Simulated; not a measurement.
# The vacancy V_O in Cu2O (Pn-3m) at charge 0

How does the lattice of Cu2O (Pn-3m) respond to V_O at charge 0, and which states lie at the filling edge? The model is a cell of 96 host atoms with 1 O taken out.

Calculated with an electronic-structure code; plane-wave PAW DFT, PBEsol; relaxation and single points of a defect supercell.

## 1. The structure

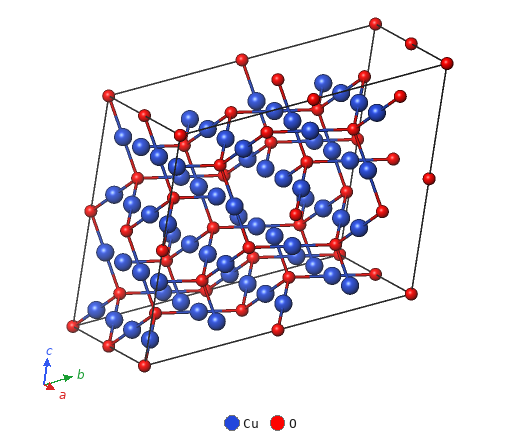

Start, viewed slightly off an axis; copper blue, oxygen red. Bonds to atoms that aren't drawn are left out. Some periodic images of atoms are drawn too.

The cell holds 95 atoms: 64 Cu and 31 O. Cell: a = 11.942 Å, b = 11.942 Å, c = 11.942 Å, α = 60.0°, β = 60.0°, γ = 60.0°. It derives from Cu2O (space group Pn-3m). Nearest the centre at fractional (0.500, 0.500, 0.500): Cu44 at 1.83 Å, Cu75 at 1.83 Å, Cu65 at 1.83 Å, Cu85 at 1.83 Å, Cu40 at 3.50 Å, Cu50 at 3.50 Å, Cu26 at 3.50 Å, Cu55 at 3.50 Å.

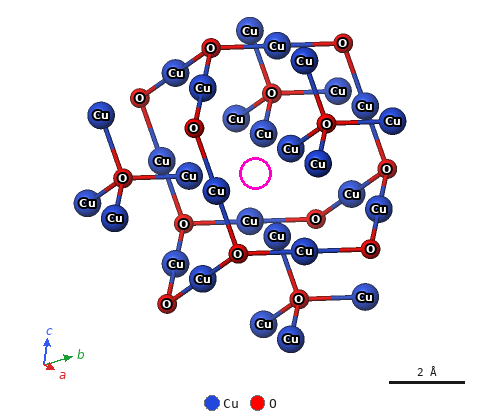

The atoms within 5 Å of the centre. A ring marks the centre wherever it is empty.

Known beforehand: the electronic dielectric constant, 9.75, and the static one, 10.68, computed on the host (DFPT, PBEsol).

The cell's shortest repeat is 11.9 Å.

## 2. Relaxing the atoms, PBEsol

Random displacements of about 0.05 Å break the site symmetry at the start, so that the relaxation can reach a distorted minimum if there is one. Forces are taken at one point at (¼, ¼, ¼).

Input file q0.relax/input.yaml:

```yaml
crystal:
  lattice:
    - [0.0, 4.2221223, 4.2221223]
    - [4.2221223, 0.0, 4.2221223]
    - [4.2221223, 4.2221223, 0.0]
  atoms:
    - { symbol: Cu, position: [0.125, 0.125, 0.125] }
    - { symbol: Cu, position: [0.625, 0.625, 0.625] }
    - { symbol: Cu, position: [0.125, 0.125, 0.625] }
    - { symbol: Cu, position: [0.625, 0.625, 0.125] }
    - { symbol: Cu, position: [0.125, 0.625, 0.125] }
    - { symbol: Cu, position: [0.625, 0.125, 0.625] }
    - { symbol: Cu, position: [0.125, 0.625, 0.625] }
    - { symbol: Cu, position: [0.625, 0.125, 0.125] }
    - { symbol: O, position: [0.0, 0.0, 0.0] }
    - { symbol: O, position: [0.5, 0.5, 0.5] }
    - { symbol: O, position: [0.25, 0.25, 0.25] }
    - { symbol: O, position: [0.75, 0.75, 0.75] }
  supercell: [2, 2, 2]
  defects: [{ vacancy: 92 }]
basis:
  ecutwfc: 420
  xc_grid: 2
hamiltonian:
  xc: pbesol
  pseudopotentials: { kind: paw, paw: { folder: soft_1 }, xc_functional: pbe }
kpoints:
  mp_grid: { grid: [1, 1, 1], shift: [0.25, 0.25, 0.25] }
scf:
  occupations: { method: fixed }
  max_iter: 60
output:
  forces: true
  charged_corrections: { epsilon: 9.75, static_epsilon: 10.68 }
relax:
  f_tol: 0.02
  max_steps: 80
  random_displacement: { amplitude: 0.05, seed: 2735 }
checkpoint:
  write: "../q0.relax.run"
  compress: false
  write_wavefunctions: true
  write_every: 100000
```

On the command line:

```console
$ dft run input.yaml --threads 32 --pin off --max-ram 56524MiB --backend cuda --events-out ev --progress --plain --runs-dir out --max-vram 78GiB
```

Numbers of over 12 decimals in the logs are rounded to 6 here.

The program printed:

```text
Engine: dft, aarch64-unknown-linux-gnu
[...]
Pseudopotential: Cu, paw, valence charge 19, recommended cutoff 420 eV (normal), soft_1/Cu.paw
Pseudopotential: O, paw, valence charge 6, recommended cutoff 420 eV (normal), soft_1/O.paw
Functional definition: PBEsol
[...]
Crystal: 95 atoms, lattice volume = 1204.238 Å³
Basis set: ecut = 420 eV, 23505 PW (Γ), exchange–correlation on 160×160×160 points (8 copies of the dense FFT grid, shifted against one another)
Bands: 842, of which v1, the nominal top of the filled ones, is band 701 counted from 1 (700 counted from 0)
[...]
k-points: 1
[...]
Functional: x = pbesol(κ = 0.804, μ = 0.123457), c = pbesol(β = 0.046)
[...]
SCF 1 converged in 15 iterations: F = -439019.821409 eV  dr2 = 8.11e-6
[...]
relax step   1: F+E_penalty+E_count = -439019.82140900 eV  Δ(F+E_penalty+E_count) = +0.000e0 eV  max|allowed force component| = 1.755e0 eV/Å  Δτ_max = 0.0000 Å  (15 SCF iters, dr2 threshold 1.00e-5 eV [...]
[...]
SCF iter   9: F=-439021.734426 eV  HF=-439021.734480 eV  |F-HF|=5.42e-5  |Δ(HF+E_count)|=   2.66e-5  Δρ=9.10e-5  dr2=7.15e-5  ethr=5.45e-9  ⟨swp⟩=3.0  Hψ=2238  notcnv=0
SCF 2 converged in 9 iterations: F = -439021.734426 eV  dr2 = 7.15e-5
[...]
SCF iter   1: F=—  HF=-439023.072458 eV  |F-HF|=—  |Δ(HF+E_count)|=         —  Δρ=9.39e-3  dr2=6.84e-1  ethr=3.47e-4  ⟨swp⟩=5.0  Hψ=2527  notcnv=0  defer=138
[...]
SCF 4 converged in 11 iterations: F = -439023.053668 eV  dr2 = 2.50e-6
[...]
SCF 5 converged in 5 iterations: F = -439023.053670 eV  dr2 = 6.86e-8
relax step   5: F+E_penalty+E_count = -439023.05367024 eV  Δ(F+E_penalty+E_count) = -1.979e-6 eV  max|allowed force component| = 1.412e-2 eV/Å  Δτ_max = 0.0000 Å  (5 SCF iters, accepted)
[...]
SCF converged after 5 iterations
[...]
```

The job ended after 8.4 s (1 × NVIDIA GB200 with 32 threads of Arm Neoverse V2, shared host; peak memory 2.3 GiB; 19 s of CPU time).

Step by step:

```tsv
step	energy less that of the first step (eV)	largest force component (eV/Å)
1	0.0000	1.7552
2	-1.9130	1.2605
3	-3.1399	0.2316
4	-3.2323	0.0141
5	-3.2323	0.0141
```

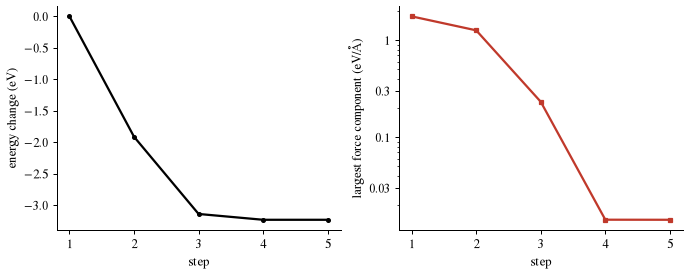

Energy and largest force along the relaxation.

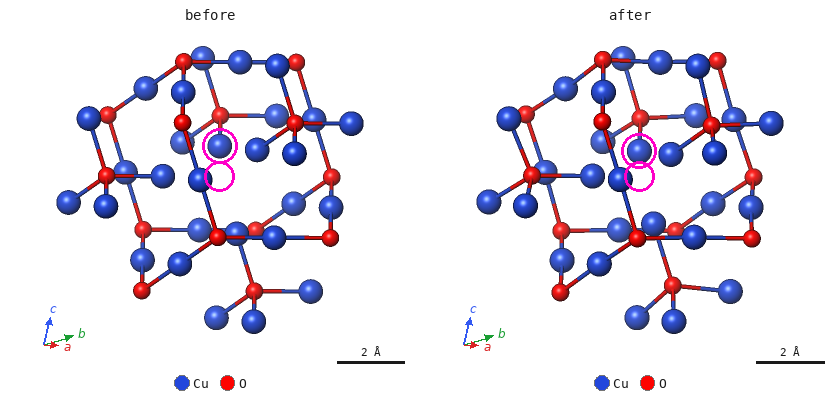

Before and after: the atoms that start within 5 Å of the centre. Cu44, which moves most, is ringed if it is among them. A ring with no atom in it marks the empty centre.

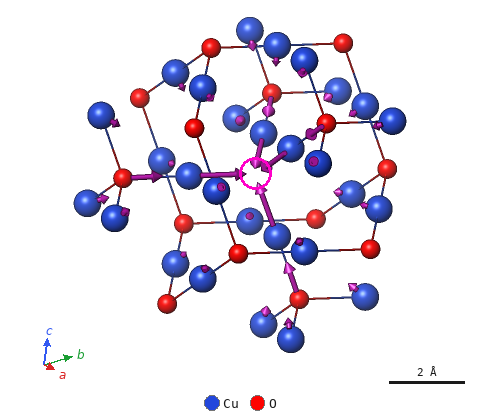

Displacements in the relaxation from the typed sites near the centre, exaggerated, the mean shift taken out; the longest in the cell stands for 0.34 Å. A ring marks the centre wherever it is empty.

The atoms that moved most (Å, from the sites as typed, ahead of the random displacement, the mean shift of all atoms taken out):

```tsv
atom	dx	dy	dz	length
Cu44	-0.203	0.197	0.191	0.341
Cu75	0.193	0.195	-0.199	0.339
Cu65	0.196	-0.188	0.201	0.339
Cu85	-0.194	-0.200	-0.189	0.336
O47	-0.134	0.140	0.140	0.239
O83	0.138	0.139	-0.134	0.238
O71	0.141	-0.128	0.139	0.236
O94	-0.132	-0.135	-0.133	0.231
```

The largest force component ends at 0.0141 eV/Å, within the tolerance of 0.02 eV/Å. The energy fell by 3.23 eV, counted from the randomly displaced start.

Neighbours of the ideal centre at the end:

```tsv
atom	distance (Å)
Cu75	1.485
Cu44	1.486
Cu85	1.493
Cu65	1.494
O83	3.415
O47	3.417
O71	3.425
O94	3.427
Cu26	3.429
Cu78	3.430
Cu42	3.434
Cu64	3.436
Cu40	3.436
Cu79	3.436
Cu67	3.440
Cu50	3.441
```

## 3. Levels and charges at this geometry

The relaxed structure is kept and the sampling changed to a 2×2×2 shifted mesh. This run also reports how far each state near the gap is spread.

The sampling is now a 2×2×2 shifted mesh.

Input file q0.point/input.yaml:

```yaml
crystal:
  checkpoint: "../q0.relax.run"
  host: checkpoint
basis:
  ecutwfc: 420
  xc_grid: 2
hamiltonian:
  xc: pbesol
  pseudopotentials: { kind: paw, paw: { folder: soft_1 }, xc_functional: pbe }
kpoints:
  mp_grid: { grid: [2, 2, 2], shift: [0.5, 0.5, 0.5] }
scf:
  occupations: { method: fermi_dirac, width: 0.01 }
  max_iter: 60
output:
  forces: true
  eigenvalues: true
  charged_corrections:
    epsilon: 9.75
    static_epsilon: 10.68
    defect_position: [0.5, 0.5, 0.5]
  eigenstates: { localisation: true }
  populations: true
  band_densities: [{ bands: [v1, v1] }, { bands: [c1, c1] }]
  write_density: true
  write_potential: true
  volumetric_format: npy
checkpoint:
  read: "../q0.relax.run"
  write: "../q0.point.run"
  compress: false
  write_wavefunctions: false
  write_every: 100000
```

The program printed:

```text
crystal.checkpoint: the structure is that of <dir>, a `relax` run, at its step 5: its result, under pbesol at a charge of 0 e; 95 atoms read, 0 with a starting moment; crystal.structure_sha256 for thi [...]
[...]
Crystal: 95 atoms, lattice volume = 1204.238 Å³
Basis set: ecut = 420 eV, 23505 PW (Γ), exchange–correlation on 160×160×160 points (8 copies of the dense FFT grid, shifted against one another)
Bands: 842, of which v1, the nominal top of the filled ones, is band 701 counted from 1 (700 counted from 0)
[...]
k-points: 4 of 8 (time reversal used)
[...]
SCF iter   2: F=—  HF=-439023.341425 eV  |F-HF|=—  |Δ(HF+E_count)|=   6.91e-3  Δρ=6.14e-4  dr2=2.21e-3  ethr=4.55e-7  ⟨swp⟩=2.0  Hψ=5982  notcnv=0
[...]
SCF iter  12: F=—  HF=-439023.342081 eV  |F-HF|=—  |Δ(HF+E_count)|=   4.20e-8  Δρ=4.39e-6  dr2=1.62e-7  ethr=7.13e-12  ⟨swp⟩=9.0  Hψ=29152  notcnv=0
SCF iter  13: F=-439023.342080 eV  HF=-439023.342080 eV  |F-HF|=7.33e-9  |Δ(HF+E_count)|=   2.65e-8  Δρ=1.06e-6  dr2=9.91e-9  ethr=7.13e-12  ⟨swp⟩=6.0  Hψ=19132  notcnv=0
SCF 1 converged in 13 iterations: F = -439023.342080 eV  dr2 = 9.91e-9
[...]
SCF converged after 13 iterations
Free energy (F): -439023.342080 eV
[...]
--- Löwdin populations: 95 sites ---
[...]
spilling = 0.004608 (of n_electrons = 1402.000000)
--- Band densities, each state counted as filled ---
[...]
```

It took 7.3 s on 1 × NVIDIA GB200 with 32 threads; peak memory 3.4 GiB.

The column dr2 measures how far the density is from self-consistency, as an energy; F and HF (Harris–Foulkes) agree once it is small.

Under PBEsol at a 2×2×2 shifted mesh the largest force component on this structure is 0.03 eV/Å.

From eigenstates.tsv, first k-point; energies on the run's zero. The participation number counts the atoms that a state is spread over, of 95; bands count from 0.

```tsv
spin	band	energy (eV)	occupation	participation	largest share on	share
both	695	10.508	2.00	49.8	Cu61	0.06
both	696	10.509	2.00	50.0	Cu73	0.06
both	697	10.595	2.00	63.4	Cu86	0.04
both	698	10.619	2.00	72.7	Cu6	0.02
both	699	10.620	2.00	72.5	Cu4	0.02
both	700	10.843	2.00	64.3	Cu2	0.04
both	701	11.626	0.00	83.6	Cu1	0.02
both	702	12.172	0.00	60.4	Cu85	0.05
both	703	12.196	0.00	35.9	Cu65	0.08
both	704	12.197	0.00	35.9	Cu44	0.08
both	705	12.475	0.00	80.9	Cu77	0.02
```

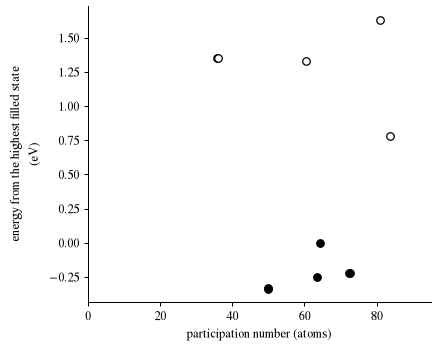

States next to the filling edge at the first k-point: energy against spread. Filled marks are occupied, open marks empty.

Under PBEsol at the first k-point of a 2×2×2 shifted mesh, the highest filled state is spread over 64 of 95 atoms, and the lowest empty one, 0.78 eV above it, is spread over 84 of 95 atoms.

## 4. Results

```yaml
charge: 0
total_moment: none, the run has no spin polarisation
energy_gained_in_the_first_finished_relaxation_of_this_state_as_set_up: 3.23 eV, from the randomly displaced start
largest_displacement_from_the_ideal_sites: 0.34 Å
atoms_nearest_to_the_centre: Cu 1.49, Cu 1.49, Cu 1.49, Cu 1.49, O 3.41, O 3.42, O 3.43, O 3.43, Cu 3.43, Cu 3.43, Cu 3.43, Cu 3.44, Cu 3.44, Cu 3.44 Å
highest_filled_state_at_the_first_k_point: spread over 64 of 95 atoms
lowest_empty_state_at_the_first_k_point: 0.78 eV above it, spread over 84 of 95 atoms
```

In words: At charge 0 the cell relaxes by 3.23 eV from its start (a figure that depends in part on that start) in its first finished relaxation; after the last one (PBEsol) atoms stand up to 0.34 Å from the ideal sites; at the first k-point the highest filled state is spread over 64 of 95 atoms and the lowest empty one lies 0.78 eV above it. place-levels (PBEsol) holds charge 0 at 0 μB (lowest) and 2 μB (0.94 eV over the lowest), and puts (+1/0) at 0.00 eV (with band filling) and (0/−1) at 0.56 eV (with band filling) above the valence top, with a gap of 0.56 eV. The energy fell by 3.232 eV from the randomly displaced start; against the sites as typed, Cu44 ends farthest off, by 0.34 Å, once the mean shift is taken out. Keep in mind: PBEsol makes the gap too small and tends to spread out bound carriers.

[Logs are printed without paths, hosts, clocks, repeated set-up lines and the standing remarks that a program may print on its own settings, such as how far it seeks lower states.]

[Hosts, paths, dates, database ids (printed as entryN), source tags and the programs' standing remarks are cut or masked in the printed files.]

[A defect's name tells the site on which it was built; relaxed atoms can leave that site.]

[For some hosts the program warned that the k-mesh of the response run may be too coarse for force constants and the static dielectric constant; such warnings are not shown here.]
